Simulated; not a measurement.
**CH₄AlO (charge +1): single-point calculation**

- system: CH₄AlO, charge +1
- method: RKS r2SCAN-D4/def2-TZVPP

The geometry comes from this level: PBE0-D4/def2-TZVP.

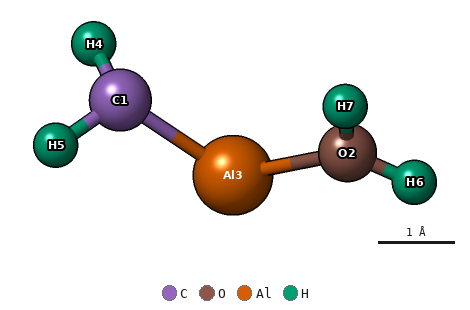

*The input geometry (ball-and-stick view, seen at a tilt; atoms are numbered from 1 in the order of the input). Sticks mark near contacts.*

Bond lengths as drawn: Al–C 1.87 Å, Al–O 1.89 Å, C–H 1.10 Å and H–O 0.97 Å.

**Input**
```yaml
crystal:
  periodic: [false, false, false]
  atoms:
    - {symbol: C, position_ang: [-1.251411, 0.135791, -0.919926]}
    - {symbol: O, position_ang: [1.333035, -0.202983, 0.805581]}
    - {symbol: Al, position_ang: [-0.450046, 0.406664, 0.746367]}
    - {symbol: H, position_ang: [-2.103711, -0.553687, -0.917975]}
    - {symbol: H, position_ang: [-1.536027, 1.051924, -1.450574]}
    - {symbol: H, position_ang: [1.955698, -0.176715, 1.546349]}
    - {symbol: H, position_ang: [1.754565, -0.608392, 0.032031]}
basis:
  gaussian: {orbitals: def2-TZVPP}
total_charge: 1
hamiltonian: {xc: r2scan, dispersion: d4}
```

Hardware: 2 threads of Arm Neoverse V2, 23 GiB of memory available, shared host.

Launched with:
```bash
dft run in.yaml --threads 2 --pin off --events-out ev --progress --plain --max-ram 4352MiB
```

**What the program printed**
```
Functional definition: r2SCAN
  name "r2SCAN"
  cite "Furness, Kaplan, Ning, Perdew & Sun, J. Phys. Chem. Lett. 11, 8208 (2020) doi:10.1021/acs.jpclett.0c02405"
  cite "Furness, Kaplan, Ning, Perdew & Sun, J. Phys. Chem. Lett. 11, 9248 (2020) doi:10.1021/acs.jpclett.0c03077"
  parent r2scan
  parameter k0 = 0.174
  parameter k1 = 0.065
  parameter a1 = 4.9479
  exchange = r2scan_x(k0 = k0, k1 = k1, a1 = a1)
  correlation = r2scan_c
836 factors; their error is unknown
mean field evaluation 1: about -9703.4338 eV, gradient 1.2e2 eV
mean field evaluation 2: about -9575.8540 eV, gradient 1.9e2 eV
mean field evaluation 4: about -9723.4925 eV, gradient 6.0e1 eV
mean field evaluation 8: about -9736.1743 eV, gradient 1.4e0 eV
mean field evaluation 16: about -9736.1719 eV, gradient 7.4e-4 eV
mean field -9736.17189019 eV, -357.7977175500 hartree, gradient 7.6e-6 eV, S^2 0.000000; 0 other end points of the search recorded, 0 dependent functions left out
reference -9736.17190141 eV, -357.7977179626 hartree; 15, 15 occupied and 145, 145 virtual orbitals, 836 factors
Total energy: -9736.19068838 eV, -357.7984083708 hartree
```

**Key numbers**

| quantity | value |
| --- | --- |
| outcome | converged |
| total energy | −9736.1907 eV |
| mean-field energy | −9736.1719 eV |
| dispersion energy | −0.0188 eV |
| SCF solution under orbital rotations | stable |
| wall time | 3.3 s (CPU time 6.1 s) |
| peak memory | 0.16 GiB |
